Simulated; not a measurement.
# How far exchange reaches in CrOCl

CrOCl in the orthorhombic space group Pmmn, a = 3.190 Å, b = 3.867 Å and c = 7.952 Å. The couplings belong to the ferromagnetic state, computed with PBE+U (a plane-wave cutoff of 420 eV and 8 × 6 × 4 k-points), with U = 3.5 eV on Cr d; the moments are 2.49 μB on Cr, counted near the atoms alone. They come from small turns of the moments, whose directions were held while everything else could respond. Energies follow E = −Σ J(ij) e(i)·e(j) over all i ≠ j (each pair enters twice) with unit vectors e; J > 0 favours parallel moments.

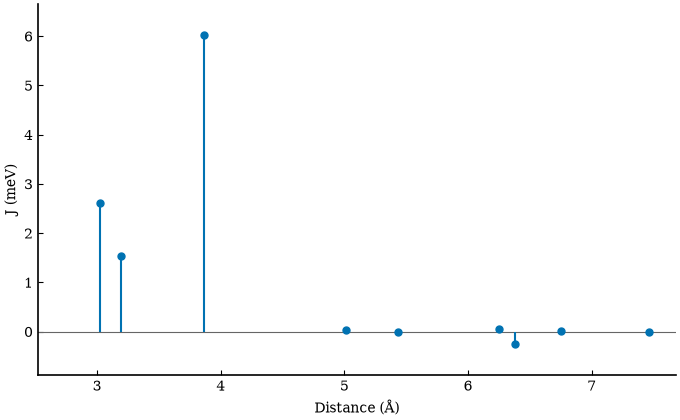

The couplings that matter, and how the neighbours point in this state:

| distance (Å) | parallel neighbours | antiparallel neighbours | J (meV) |
| --- | --- | --- | --- |
| 3.02 | 4 | 0 | 2.61 |
| 3.19 | 2 | 0 | 1.54 |
| 3.87 | 2 | 0 | 6.02 |
| 6.38 | 2 | 0 | −0.26 |

## Exercises

1. What is the strongest coupling?
2. Add up the couplings of one atom, with a plus sign for parallel and a minus sign for antiparallel neighbours. Which ordering temperature does mean-field theory give?

## Answers

1. The strongest coupling, 6.02 meV, joins Cr–Cr pairs 3.87 Å apart (2 neighbours) and favours parallel moments.
2. The sum is 25.0 meV. Mean-field theory for classical spins gives T = 2 × 25.0 meV / (3 k_B) = 194 K. But these couplings join the atoms only into layers, and an isotropic model of layers alone has no transition above 0 K; weak couplings between them and anisotropy decide the real one.

As a check, the couplings were set against total energies of other collinear orders: the costliest of the three lies 30.7 meV a magnetic atom above this state in self-consistent runs, and 34.9 meV by the couplings. Real samples order antiferromagnetically below about 13.7 K (PMC9009105), which this calculation doesn't give. The cell is a computed one from the Materials Project, not a measured one.

Wall times of the underlying runs (PBE+U, spin-polarised, CrClO, cutoff 420 eV), all on 4 threads of Intel Xeon Platinum 8375C at 2.90GHz (Ice Lake), shared host:

| run | atoms | k-mesh | wall time |
| --- | --- | --- | --- |
| SCF | 6 | 8×6×4 | 13 s |
| SCF | 12 | 4×6×4 | 45 s |
| SCF | 12 | 8×3×4 | 13 s |
| SCF, exchange couplings and bands, from a saved state | 6 | 8×6×4 | 8.2 min |

Each time is that of one step. Some steps read the files of earlier runs, which need not all be listed here.
